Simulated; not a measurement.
## ZnS (F-43m): ε0 along the axis against strain, fitted and tested on a withheld row

The database entry behind the starting cell differs from later determinations by our own check (about 0.1 % short), so it need not match the best structure at ambient conditions.

System: ZnS (F-43m), 1 S and 1 Zn in the cell. From the study “ZnS (F-43m) under biaxial strain in the (001) plane”.

Method: DFT LDA, scalar-relativistic, plane waves, PAW; PAW set soft_1. Settings shared by all rows: cutoff 420 eV. The PAW files were made for PBE; the program adapts parts of them to the functional of the run, but their partial waves stay those of PBE, an approximation that was not tested in this session. Only the zone centre was solved, so an instability at another wavevector cannot show here.

Stress is positive in compression; energies are extrapolated to zero smearing, and E0 is that at rest; the axis is the normal of the plane; the edges not held and the atoms are relaxed in each cell.

Computed values, one withheld:

```tsv
strain (%)	ε0 along the axis
-4	9.0541
-3	8.9738
-2	8.9050
-1	8.8475
0	8.8000
1	?
2	8.7314
3	8.7112
4	8.7003
```

**Question.** Fit the rows given and predict the ε0 along the axis at strain = 1 %.

**Law.** No simple law fixes how ε0 follows the strain; it is smooth while the state stays the same, so a cubic is fitted. In symbols, ε0 = c0 + c1 x + c2 x² + c3 x³, x in %.

**Fit.** Least squares on 8 rows gives c0 = 8.79921, c1 = -0.043172, c2 = 0.0048545 and c3 = -6.5744e-5.

```tsv
strain (%)	computed	fit	computed − fit
-4	9.0541	9.05378	0.00032
-3	8.9738	8.97419	-0.00039
-2	8.9050	8.90550	-0.00050
-1	8.8475	8.84730	0.00020
0	8.8000	8.79921	0.00079
2	8.7314	8.73176	-0.00036
3	8.7112	8.71161	-0.00041
4	8.7003	8.69999	0.00031
```

At zero strain ε0 changes by -0.491 % for each percent of strain.

**Prediction.** At strain = 1 % the law predicts 8.76083. The computed value is 8.7603, 0.00053 below the prediction (under 0.1 % of it). The row lies between fitted rows, so this is an interpolation. The miss is about equal to the rms residual of the fit, 0.00044.

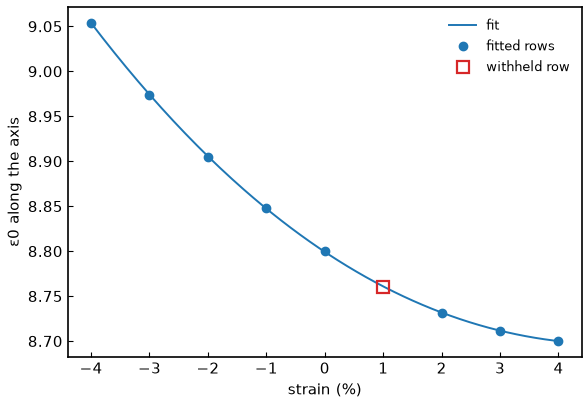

The rows, the fitted law and the withheld row.

Wall times in the study that this comes from, which may hold more runs than are used here (LDA, ZnS, 2 atoms, cutoff 420 eV), all on 4 threads of Arm Neoverse V2, shared host:

| run | k-mesh | runs | wall time |
| --- | --- | --- | --- |
| cell relaxation | 10×10×10 | 1 | 3.9 s |
| cell relaxation | 12×12×12 | 9 | 3.2 to 13 s each |
| DFPT phonons | 12×12×12 | 9 | 26 to 94 s each |

[Logs are printed without paths, hosts, clocks, repeated set-up lines and the standing remarks that a program may print on its own settings, such as how far it seeks lower states.]

[Hosts, paths, dates, database ids (printed as entryN), source tags and the programs' standing remarks are cut or masked in the printed files.]
